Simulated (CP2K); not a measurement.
**CHCl3 (chloroform) at PBE0/TZV2P-MOLOPT-PBE0-GTH (core potential)**

Aim: the energy change on altering one bond length of CHCl3 (chloroform) at PBE0/TZV2P-MOLOPT-PBE0-GTH (core potential), from 2 runs. 

Program for the calculation: CP2K 2026.2.

1 further run of the same task is left out (set aside as unsound or not needed).

**What was measured.**

NIST CCCBDB quotes, for the gas: dipole moment 1.01 D.

How close the calculation comes is told below.

## Step 1: The molecule

The species is CHCl3 (5 atoms), meant as a singlet with charge 0. As SMILES, `ClC(Cl)Cl`. The coordinates come from a PBE0-D4/def2-TZVP relaxation.

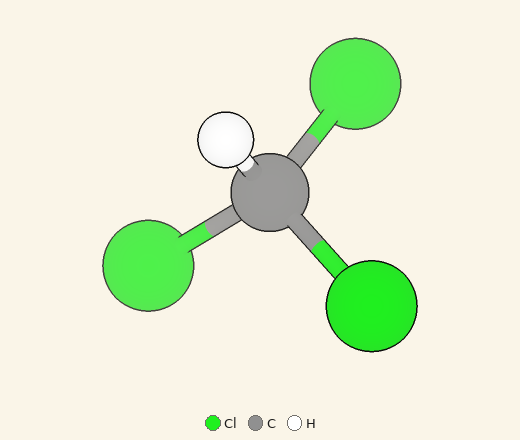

The structure, seen from a chosen angle (chlorine green, carbon grey, hydrogen white).

## Step 2: A single-point energy at PBE0/TZV2P-MOLOPT-PBE0-GTH (core potential)

File mol.inp:

```
&GLOBAL
    PROJECT mol
    RUN_TYPE ENERGY
    PRINT_LEVEL MEDIUM
&END GLOBAL
&FORCE_EVAL
    METHOD QS
    &DFT
        BASIS_SET_FILE_NAME BASIS_MOLOPT_UZH
        BASIS_SET_FILE_NAME BASIS_ADMM_UZH
        POTENTIAL_FILE_NAME POTENTIAL_UZH
        CHARGE 0
        MULTIPLICITY 1
        &QS
            METHOD GPW
            EPS_DEFAULT 1.0E-10
        &END QS
        &MGRID
            CUTOFF 400
            REL_CUTOFF 50
            NGRIDS 4
        &END MGRID
        &POISSON
            PERIODIC NONE
            POISSON_SOLVER MULTIPOLE
        &END POISSON
        &SCF
            SCF_GUESS ATOMIC
            EPS_SCF 1.0E-06
            MAX_SCF 150
            ADDED_MOS 5
            &DIAGONALIZATION
                ALGORITHM STANDARD
            &END DIAGONALIZATION
            &MIXING
                METHOD DIRECT_P_MIXING
                ALPHA 0.4
            &END MIXING
        &END SCF
        &XC
            &XC_FUNCTIONAL
                &PBE
                    SCALE_X 0.75
                    SCALE_C 1.0
                &END PBE
            &END XC_FUNCTIONAL
            &HF
                FRACTION 0.25
                &SCREENING
                    EPS_SCHWARZ 1.0E-09
                    SCREEN_ON_INITIAL_P F
                &END SCREENING
                &INTERACTION_POTENTIAL
                    POTENTIAL_TYPE COULOMB
                &END INTERACTION_POTENTIAL
                &MEMORY
                    MAX_MEMORY 1050
                &END MEMORY
            &END HF
        &END XC
        &AUXILIARY_DENSITY_MATRIX_METHOD
            ADMM_TYPE ADMMS
            EXCH_CORRECTION_FUNC PBEX
        &END AUXILIARY_DENSITY_MATRIX_METHOD
        &PRINT
            &MOMENTS
                PERIODIC F
                REFERENCE COM
                MAX_MOMENT 1
            &END MOMENTS
            &MO ON
                ENERGIES T
                OCCUPATION_NUMBERS T
                NDIGITS 6
                &EACH
                    QS_SCF 0
                &END EACH
                ADD_LAST NUMERIC
            &END MO
            &HIRSHFELD OFF
            &END HIRSHFELD
        &END PRINT
    &END DFT
    &SUBSYS
        &CELL
            ABC [angstrom] 9.4 9.2 9.8
            PERIODIC NONE
        &END CELL
        &COORD
            UNIT bohr
            Cl    -1.2689133     0.7430403     2.9200426
            C      0.0946753     0.1642361    -0.0556902
            Cl     2.3316575    -2.2893276     0.1065995
            Cl    -2.2345822    -0.4852817    -2.3367030
            H      1.0771439     1.8673329    -0.6342866
        &END COORD
        &TOPOLOGY
            &CENTER_COORDINATES
            &END CENTER_COORDINATES
        &END TOPOLOGY
        &KIND Cl
            BASIS_SET ORB TZV2P-MOLOPT-PBE0-GTH-q7
            BASIS_SET AUX_FIT admm-tzp-q7
            POTENTIAL GTH-PBE0-q7
        &END KIND
        &KIND C
            BASIS_SET ORB TZV2P-MOLOPT-PBE0-GTH-q4
            BASIS_SET AUX_FIT admm-tzp-q4
            POTENTIAL GTH-PBE0-q4
        &END KIND
        &KIND H
            BASIS_SET ORB TZV2P-MOLOPT-PBE0-GTH-q1
            BASIS_SET AUX_FIT admm-tzp-q1
            POTENTIAL GTH-PBE0-q1
        &END KIND
    &END SUBSYS
&END FORCE_EVAL
```

Command:

```sh
OMP_NUM_THREADS=1 cp2k.psmp -i mol.inp -o mol.out
```

The log of the run, cut to the lines that bear on the results:

```text
CP2K| version string:                                       CP2K version 2026.2
[...]
 GLOBAL| Method name                                                        CP2K
[...]
 GLOBAL| Run type                                                         ENERGY
[...]
 DFT| Spin restricted Kohn-Sham (RKS) calculation                            RKS
 DFT| Multiplicity                                                             1
[...]
 DFT| Charge                                                                   0
[...]
 FUNCTIONAL| PBE:
 QS| Method:                                                                 GPW
[...]
 QS| Density cutoff [a.u.]:                                                200.0
[...]
 QS| Relative density cutoff [a.u.]:                                        25.0
[...]
                             - Atoms:                                          5
[...]
                             - Spherical basis functions:                    130
[...]
 Number of electrons:                                                         26
[...]
     1 P_Mix/Diag. 0.40E+00    3.0     2.08824907       -49.3898069275 -4.94E+01
[...]
    15 DIIS/Diag.  0.25E-06    2.1     0.00000043       -51.2615423462 -6.08E-12
  *** SCF run converged in    15 steps ***
[...]
  Overlap energy of the core charge distribution:               0.00000042197866
  Self energy of the core charge distribution:               -115.08562006703401
  Core Hamiltonian energy:                                     27.67359480508329
  Hartree energy:                                              46.96341007178722
  Exchange-correlation energy:                                 -8.34215737523404
  Hartree-Fock Exchange energy:                                -2.47077020282524
  Total energy:                                               -51.26154234624412
[...]
                     Mulliken Population Analysis
 #  Atom  Element  Kind  Atomic population                           Net charge
       1     Cl       1          7.126265                             -0.126265
       2     C        2          3.763301                              0.236699
       3     Cl       1          7.126949                             -0.126949
       4     Cl       1          7.127126                             -0.127126
       5     H        3          0.856359                              0.143641
 # Total charge                             26.000000                 -0.000000
[...]
  Dipole moment [Debye]
    X=  0.5202542E+00 Y=  0.9024657E+00 Z= -0.2959474E+00  Total=      1.0829098
 ENERGY| Total FORCE_EVAL ( QS ) energy [hartree]            -51.261542346244120
[...]
```

Wall time 34 s (1 thread of Arm Neoverse V1, shared host); peak memory 0.87 GiB.

## Step 3: The distorted shape, same level

File run.inp:

```
&GLOBAL
   PROJECT_NAME run
   RUN_TYPE ENERGY
   PRINT_LEVEL MEDIUM
&END GLOBAL

&FORCE_EVAL
   METHOD QS
   &DFT
      BASIS_SET_FILE_NAME BASIS_MOLOPT_UZH
      BASIS_SET_FILE_NAME BASIS_ADMM_UZH
      POTENTIAL_FILE_NAME POTENTIAL_UZH
      # Quickstep
      &QS
         METHOD GPW
         EPS_DEFAULT 1.0E-10
      &END QS
      &MGRID
         CUTOFF 400
         REL_CUTOFF 50
         NGRIDS 4
      &END MGRID
      # isolated system
      &POISSON
         PERIODIC NONE
         POISSON_SOLVER MULTIPOLE
      &END POISSON
      # self-consistent field
      &SCF
         SCF_GUESS ATOMIC
         EPS_SCF 1.0E-06
         MAX_SCF 150
         ADDED_MOS 3
         &DIAGONALIZATION
            ALGORITHM STANDARD
         &END DIAGONALIZATION
         &MIXING
            METHOD DIRECT_P_MIXING
            ALPHA 0.4
         &END MIXING
      &END SCF
      # functional
      &XC
         &XC_FUNCTIONAL
            &PBE
               SCALE_X 0.75
               SCALE_C 1.0
            &END PBE
         &END XC_FUNCTIONAL
         &HF
            FRACTION 0.25
            &SCREENING
               EPS_SCHWARZ 1.0E-09
            &END SCREENING
            &MEMORY
               MAX_MEMORY 1050
            &END MEMORY
         &END HF
      &END XC
      &AUXILIARY_DENSITY_MATRIX_METHOD
         ADMM_TYPE ADMMS
         EXCH_CORRECTION_FUNC PBEX
      &END AUXILIARY_DENSITY_MATRIX_METHOD
      &PRINT
         &MOMENTS
            PERIODIC F
            REFERENCE COM
            MAX_MOMENT 1
         &END MOMENTS
         &MO ON
            ENERGIES T
            OCCUPATION_NUMBERS T
            NDIGITS 6
            &EACH
               QS_SCF 0
            &END EACH
            ADD_LAST NUMERIC
         &END MO
         &HIRSHFELD OFF
         &END HIRSHFELD
      &END PRINT
   &END DFT
   # atoms, cell and kinds
   &SUBSYS
      &CELL
         ABC 10.4 9.2 10.7
         PERIODIC NONE
      &END CELL
      &COORD
         Cl     0.314615     0.668174     2.510890
         C      1.036195     0.361884     0.936200
         Cl     2.219955    -0.936486     1.022080
         Cl    -1.182490    -0.256800    -1.236530
         H      1.556095     1.263124     0.630020
      &END COORD
      &TOPOLOGY
         &CENTER_COORDINATES
         &END CENTER_COORDINATES
      &END TOPOLOGY
      &KIND Cl
         BASIS_SET ORB TZV2P-MOLOPT-PBE0-GTH-q7
         BASIS_SET AUX_FIT admm-tzp-q7
         POTENTIAL GTH-PBE0-q7
      &END KIND
      &KIND C
         BASIS_SET ORB TZV2P-MOLOPT-PBE0-GTH-q4
         BASIS_SET AUX_FIT admm-tzp-q4
         POTENTIAL GTH-PBE0-q4
      &END KIND
      &KIND H
         BASIS_SET ORB TZV2P-MOLOPT-PBE0-GTH-q1
         BASIS_SET AUX_FIT admm-tzp-q1
         POTENTIAL GTH-PBE0-q1
      &END KIND
   &END SUBSYS
&END FORCE_EVAL
```

Command:

```sh
OMP_NUM_THREADS=1 cp2k.psmp -i run.inp > run.out 2>&1
```

The log of the run, cut to the lines that bear on the results:

```text
CP2K| version string:                                       CP2K version 2026.2
[...]
 GLOBAL| Method name                                                        CP2K
[...]
 GLOBAL| Run type                                                         ENERGY
[...]
 DFT| Spin restricted Kohn-Sham (RKS) calculation                            RKS
 DFT| Multiplicity                                                             1
[...]
 DFT| Charge                                                                   0
[...]
 FUNCTIONAL| PBE:
 QS| Method:                                                                 GPW
[...]
 QS| Density cutoff [a.u.]:                                                200.0
[...]
 QS| Relative density cutoff [a.u.]:                                        25.0
[...]
                             - Atoms:                                          5
[...]
                             - Spherical basis functions:                    130
[...]
 Number of electrons:                                                         26
[...]
     1 P_Mix/Diag. 0.40E+00    3.4     1.96918348       -49.6356540189 -4.96E+01
[...]
    27 DIIS/Diag.  0.23E-06    2.6     0.00000041       -51.1317317332 -7.32E-13
  *** SCF run converged in    27 steps ***
[...]
  Overlap energy of the core charge distribution:               0.00000041760185
  Self energy of the core charge distribution:               -115.08562006703401
  Core Hamiltonian energy:                                     27.23495437315633
  Hartree energy:                                              47.31459766698687
  Exchange-correlation energy:                                 -8.18903872941407
  Hartree-Fock Exchange energy:                                -2.40662539448650
  Total energy:                                               -51.13173173318953
[...]
  Dipole moment [Debye]
    X=  0.4062905E+01 Y=  0.1312321E+01 Z=  0.3805307E+01  Total=      5.7192436
 ENERGY| Total FORCE_EVAL ( QS ) energy [hartree]            -51.131731733189525
[...]
```

Wall time 71 s (1 thread of Arm Neoverse V1, shared host); peak memory 0.97 GiB.

## Step 4: Results

At PBE0/TZV2P-MOLOPT-PBE0-GTH (core potential):

| quantity | value |
| --- | --- |
| first shape: total energy | -51.26154 Eh |
| first shape: dipole moment | 1.08 D |
| first shape: HOMO energy | -8.81 eV |
| first shape: LUMO energy | -0.80 eV |
| first shape: HOMO–LUMO gap | 8.01 eV |
| distorted shape: total energy | -51.13173 Eh |
| distorted shape: dipole moment | 5.72 D |
| distorted shape: HOMO energy | -7.75 eV |
| distorted shape: LUMO energy | -5.62 eV |
| distorted shape: HOMO–LUMO gap | 2.14 eV |
| energy change with the C2–Cl4 bond stretched from 1.759 to 3.166 Å | 3.532 eV |

What this shows: One bond (distorted shape) is far stretched, which a spin-restricted single reference describes badly; a broken-symmetry solution may lie lower. With the C2–Cl4 bond stretched from 1.759 to 3.166 Å the energy rises by 3.53 eV (81 kcal/mol). A restricted reference can't describe the breaking bond well at this length. Experiment gives 1.01 D for the dipole moment (NIST CCCBDB), so the computed value is 0.07 D (7 %) too high.
